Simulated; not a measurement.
# Charge state −1 of H_i (bond centre, by O) in Al2O3 (R-3c), part 2 of 2

Wanted: the geometry of H_i (bond centre, by O) at charge −1 in Al2O3 (R-3c), and the states that it brings. We take a cell of 80 host atoms with 1 H put in.

Plane-wave PAW DFT, PBEsol; relaxation and single points of a defect supercell at fixed charge in a uniform background.

So far: The starting structure; Relaxing the atoms, PBEsol.

### 2. Relaxing the atoms, PBEsol (continued)

Level of this step: plane-wave PAW DFT, PBEsol; relaxation of all atoms of a defect supercell at fixed charge in a uniform background; PAW set soft_1.

Relaxation path:

```csv
step,energy less that of the first step (eV),largest force component (eV/Å)
1,0.0000,29.7363
2,-5.7924,16.1217
3,-10.2019,5.4692
4,-11.7949,4.4780
5,-12.8976,3.6493
6,-13.6188,2.2517
7,-14.0588,0.9476
8,-14.3781,0.6791
9,-14.6382,0.6962
10,-14.9347,0.7925
11,-15.3331,0.8576
12,-15.5520,0.1559
13,-15.5569,0.0181
14,-15.5569,0.0181
```

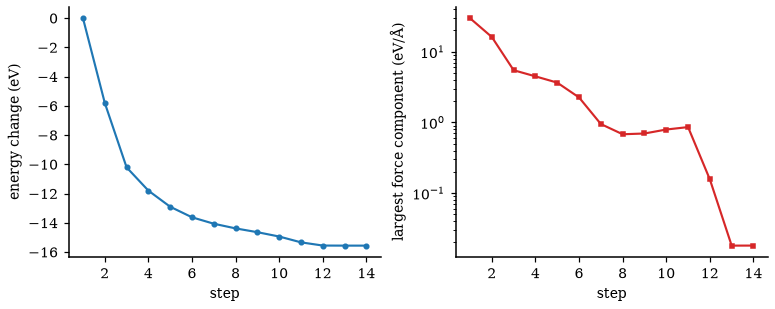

Energy and largest force along the relaxation.

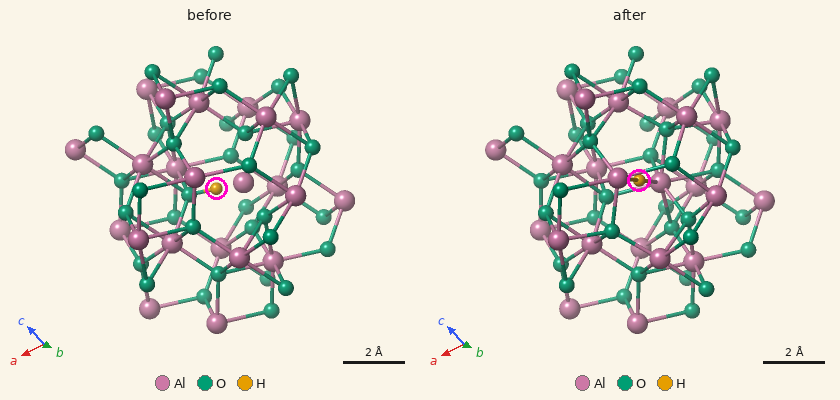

Before and after: the atoms that start within 5 Å of the centre. H81, which moves most, is ringed if it is among them.

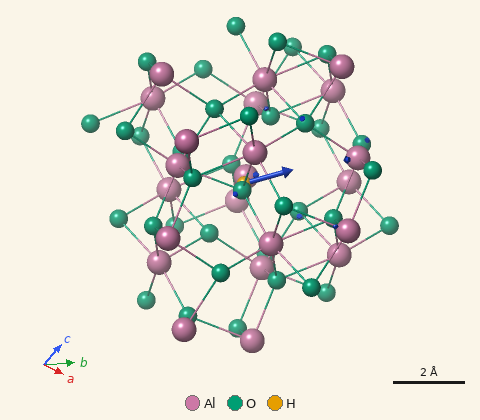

Displacements in the relaxation from the typed sites near the centre, scaled, the mean shift taken out; the longest in the cell stands for 1.70 Å.

The atoms that moved most (Å, from the sites as typed, ahead of the random displacement, the mean shift of all atoms taken out):

```
atom      dx      dy      dz  length
 H81  -0.817   0.055   1.486   1.697
Al73   0.011  -0.001  -0.271   0.271
 Al2   0.010  -0.001   0.234   0.234
 O49   0.155   0.009  -0.072   0.171
 O20  -0.054  -0.131  -0.072   0.159
 O26  -0.071   0.120  -0.072   0.157
 O57   0.091  -0.121   0.035   0.156
 O65   0.074   0.130   0.035   0.154
```

The largest force component ends at 0.0181 eV/Å, within the tolerance of 0.02 eV/Å. The energy fell by 15.56 eV, counted from the randomly displaced start.

Neighbours of H81 at the end:

| atom | distance (Å) |
| --- | --- |
| Al73 | 1.673 |
| Al2 | 1.673 |
| O49 | 2.133 |
| O57 | 2.133 |
| O65 | 2.133 |
| O20 | 2.134 |
| O26 | 2.134 |
| O38 | 2.134 |

### 3. Single point

Defect states can disperse in a cell of this size, so the energy is taken again at a 2×2×2 shifted mesh, on the relaxed structure. This run also reports how far each state near the gap is spread.

The sampling is now a 2×2×2 shifted mesh.

Input file qm1.point/input.yaml:

```yaml
crystal:
  checkpoint: "../qm1.relax.run"
  host: checkpoint
total_charge: -1
basis:
  ecutwfc: 420
  xc_grid: 2
hamiltonian:
  xc: pbesol
  pseudopotentials: { kind: paw, paw: { folder: soft_1 }, xc_functional: pbe }
kpoints:
  mp_grid: { grid: [2, 2, 2], shift: [0.5, 0.5, 0.5] }
scf:
  occupations: { method: fermi_dirac, width: 0.01 }
  max_iter: 80
output:
  forces: true
  eigenvalues: true
  charged_corrections:
    epsilon: [3.29, 3.29, 3.26]
    static_epsilon: [9.66, 9.66, 11.75]
    defect_position: [0.525524, 0.35206, 0.448988]
  eigenstates: { localisation: true }
  populations: true
  band_densities: [{ bands: [v1, v1] }, { bands: [c1, c1] }]
  write_density: true
  write_potential: true
  volumetric_format: npy
checkpoint:
  read: "../qm1.relax.run"
  write: "../qm1.point.run"
  compress: false
  write_wavefunctions: false
  write_every: 100000
```

Started as:

```bash
$ dft run input.yaml --threads 4 --pin off --max-ram 7536MiB --backend cpu --events-out ev --progress --plain --runs-dir out
```

Numbers of over 12 decimals in the logs are rounded to 6 here.

Output:

```text
[...]
crystal.checkpoint: the structure is that of <dir>, a `relax` run, at its step 14: its result, under pbesol at a charge of -1 e; 81 atoms read, 0 with a starting moment; crystal.structure_sha256 for this input is
[...]
Crystal: 81 atoms, lattice volume = 684.717 Å³
Basis set: ecut = 420 eV, 13355 PW (Γ), exchange–correlation on 144×144×144 points (8 copies of the dense FFT grid, shifted against one another)
Bands: 274, of which v1, the nominal top of the filled ones, is band 193 counted from 1 (192 counted from 0)
Symmetry: 1 space group operations
[...]
k-points: 4 of 8 (time reversal used)
[...]
SCF iter   6: F=-43832.240969 eV  HF=-43832.240969 eV  |F-HF|=5.87e-9  |Δ(HF+E_count)|=   1.82e-7  Δρ=1.60e-6  dr2=1.23e-8  ethr=2.59e-11  ⟨swp⟩=11.2  Hψ=7550  notcnv=0
SCF 1 converged in 6 iterations: F = -43832.240969 eV  dr2 = 1.23e-8
[...]
SCF converged after 6 iterations
Free energy (F): -43832.240969 eV
[...]
Internal energy: -43832.240969 eV  (E = F + TS)
E sigma→0 (E₀):  -43832.240969 eV
Fermi energy:    12.220441 eV
[...]
--- Forces (eV/Å), atoms counted from 1 ---
  atom   1  Al     0.00198623    -0.00045415     0.01638602
  atom   2  Al     0.00386315    -0.00014375     0.07190289
  [... 15 atoms left out ...]
  atom  18  O     -0.00760296     0.01120788    -0.00196194
  [... 1 atom left out ...]
  atom  20  O     -0.02515499    -0.01697778    -0.03211813
  [... 5 atoms left out ...]
  atom  26  O      0.00255350     0.03338067    -0.03201915
  [... 14 atoms left out ...]
  atom  41  Al    -0.01090564    -0.01187531    -0.00045928
  [... 5 atoms left out ...]
  atom  47  O     -0.00581655    -0.01114339    -0.00190361
  [... 1 atom left out ...]
  atom  49  O      0.02513758    -0.01565280    -0.03356923
  [... 3 atoms left out ...]
  atom  53  Al    -0.00940288     0.01498641     0.02995972
  atom  54  Al    -0.00722428     0.01129682    -0.00278279
  [... 26 atoms left out ...]
  atom  81  H     -0.00211765     0.00013962     0.00042476
  max |Σ_I F_I| component: 2.14e-6 eV/Å
[...]
F Makov-Payne    = n/a  (the rows are of the electrons' constant alone; dft place-levels tells what screens the charge)
[...]
--- Band table (eV) ---
[...]
[... further k-points left out ...]
--- Löwdin populations: 81 sites ---
  site symbol       q [e]
     0     Al      1.7641
     1     Al      1.8115
  [... 15 atoms left out ...]
    17      O      6.7790
  [... 1 atom left out ...]
    19      O      6.7807
  [... 5 atoms left out ...]
    25      O      6.7807
  [... 14 atoms left out ...]
    40     Al      1.7505
  [... 5 atoms left out ...]
    46      O      6.7790
  [... 1 atom left out ...]
    48      O      6.7806
  [... 3 atoms left out ...]
    52     Al      1.7557
    53     Al      1.7505
  [... 26 atoms left out ...]
    80      H      1.3102
  spilling = 0.007986 (of n_electrons = 386.000000)
--- Band densities, each state counted as filled ---
  window                                       electrons  max residual (eV)  cut levels
  bands: [v1, v1]                               2.000000             2.7e-9           0
  bands: [c1, c1]                               2.000000             6.3e-5           0
```

It took 28 s on 4 threads of Intel Xeon 6975P-C (Granite Rapids), shared host; peak memory 3.6 GiB; 1.7 min of CPU time.

The column dr2 measures how far the density is from self-consistency, as an energy; F and HF (Harris–Foulkes) agree once it is small.

Under PBEsol at a 2×2×2 shifted mesh the largest force component on this structure is 0.07 eV/Å.

States next to the filling edge at the first k-point, on the run's own zero (eigenstates.tsv). The participation number counts the atoms that a state is spread over, of 81; bands count from 0.

```csv
spin,band,energy (eV),occupation,participation,largest share on,share
both,187,7.335,2.00,42.8,O69,0.05
both,188,7.335,2.00,44.0,O47,0.05
both,189,7.338,2.00,31.1,O36,0.07
both,190,7.507,2.00,47.9,O25,0.04
both,191,7.508,2.00,47.8,O69,0.04
both,192,10.380,2.00,4.0,H81,0.47
both,193,13.983,0.00,79.4,O6,0.01
both,194,15.371,0.00,75.4,Al2,0.03
both,195,16.157,0.00,37.4,Al2,0.08
both,196,16.450,0.00,49.8,O26,0.04
both,197,16.451,0.00,49.9,O49,0.05
```

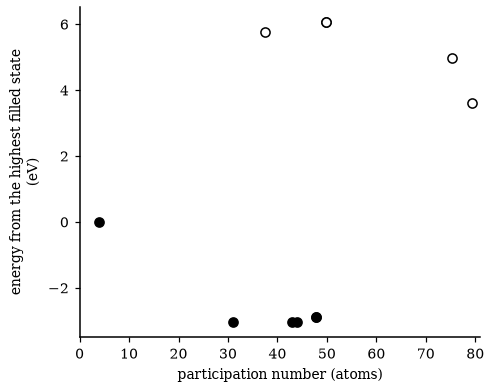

States next to the filling edge at the first k-point: energy against spread. Filled marks are occupied, open marks empty.

Under PBEsol at the first k-point of a 2×2×2 shifted mesh, the highest filled state is spread over 4 of 81 atoms, and the lowest empty one, 3.60 eV above it, is spread over 79 of 81 atoms.

Valence electrons by atom (Löwdin), nearest atoms first, with the excess over far atoms of the same element, which can also hold differences between inequivalent host sites (the log counts sites from 0):

```
atom  distance from the centre (Å)  electrons  excess
 Al2                          0.84      1.812   0.057
 O49                          1.04      6.781   0.002
 H81                          1.70      1.310       -
 O18                          2.12      6.779   0.001
 O47                          2.18      6.779   0.001
Al53                          2.26      1.756   0.001
 O20                          2.35      6.781   0.002
 O26                          2.36      6.781   0.002
```

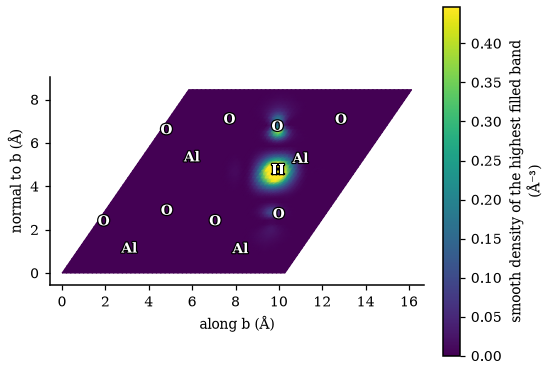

Smooth density of the highest filled band in the bc plane at fractional x = 0.526, through the centre, with atoms of O and Al and H within 0.45 Å of it.

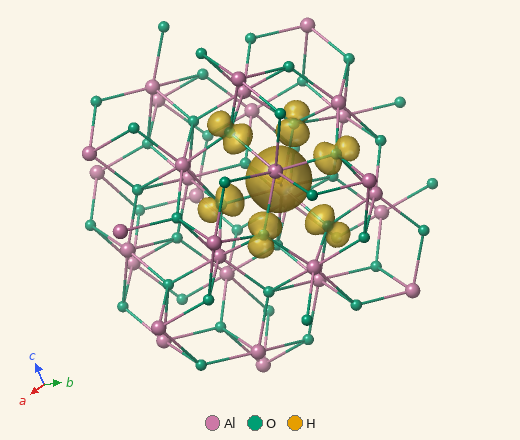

Surface of smooth density of the highest filled band = 0.052 Å⁻³, which holds about 70 % of the integral of its size. Atoms within 5.5 Å of the centre are drawn.

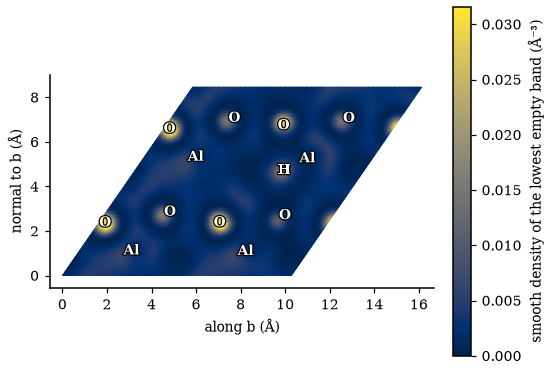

Smooth density of the lowest empty band in the bc plane at fractional x = 0.526, through the centre, with atoms of O and Al and H within 0.45 Å of it.

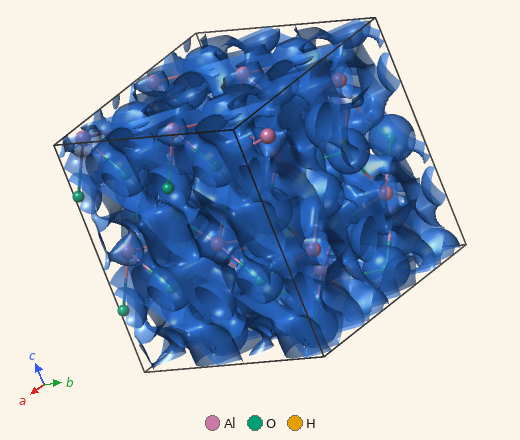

Surface of smooth density of the lowest empty band = 0.0027 Å⁻³, which holds about 70 % of the integral of its size.

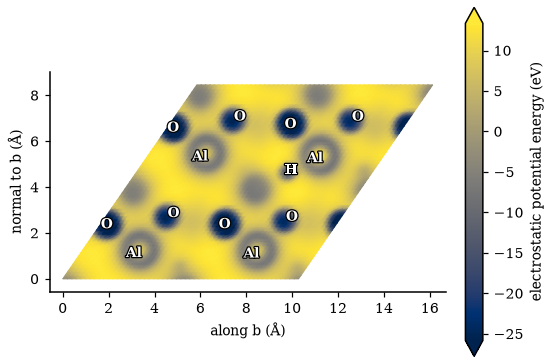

Electrostatic potential energy in the bc plane at fractional x = 0.526, through the centre, with atoms of O and Al and H within 0.45 Å of it. With pseudopotentials it is smooth inside the atoms' cores, unlike the true potential.

From the caveats of place-levels on the PBEsol run of this state at a 2×2×2 shifted mesh, each cut to its opening words:

- charge −1: the far atoms show a dipole or second moment of the defect's charge, for which the correction takes or leaves out 0.126 eV: further moments aren't read, and [...]
- charge −1: its displacements don't fall off away from the defect: farther atoms stand 0.024 Å off the host's places

### 4. Summary of results

* charge: −1
* total moment: none, the run has no spin polarisation
* energy gained in the first finished relaxation of this state as set up: 15.56 eV, from the start as set up
* largest displacement from the places given at the start: 1.70 Å
* neighbours of H81: Al 1.67, Al 1.67, O 2.13, O 2.13, O 2.13, O 2.13, O 2.13, O 2.13 Å
* correction by place-levels, image charge and alignment (PBEsol): 0.13 eV
* highest filled state at the first k-point: spread over 4 of 81 atoms
* lowest empty state at the first k-point: 3.60 eV above it, spread over 79 of 81 atoms

What this shows: At charge −1 the cell relaxes by 15.56 eV from its start (a figure that depends in part on that start) in its first finished relaxation; after the last one (PBEsol) atoms stand up to 1.70 Å from the places given at the start; at the first k-point the highest filled state is spread over 4 of 81 atoms and the lowest empty one lies 3.60 eV above it. place-levels (PBEsol) holds charge −1 at 0 μB, and puts (0/−1) at 3.77 eV (no change of the lowest state) above the valence top, with a gap of 6.04 eV. The energy fell by 15.557 eV from the randomly displaced start; against the sites as typed, H81 ends farthest off, by 1.70 Å, once the mean shift is taken out. H81 ends 1.70 Å from where it was put, so the defect's name tells the start alone. Against a neutral run at the same places, place-levels reads the difference in charge as narrow (0.95 Å where it is widest against the cell, wide from 1.36 Å); the carrier so read can be that of either run. Keep in mind: PBEsol makes the gap too small and tends to spread out bound carriers.

[Logs are printed without paths, hosts, clocks, repeated set-up lines and the standing remarks that a program may print on its own settings, such as how far it seeks lower states.]

[Hosts, paths, dates, database ids (printed as entryN), source tags and the programs' standing remarks are cut or masked in the printed files.]

[A defect's name tells the site on which it was built; relaxed atoms can leave that site.]

[For some hosts the program warned that the k-mesh of the response run may be too coarse for force constants and the static dielectric constant; such warnings are not shown here.]
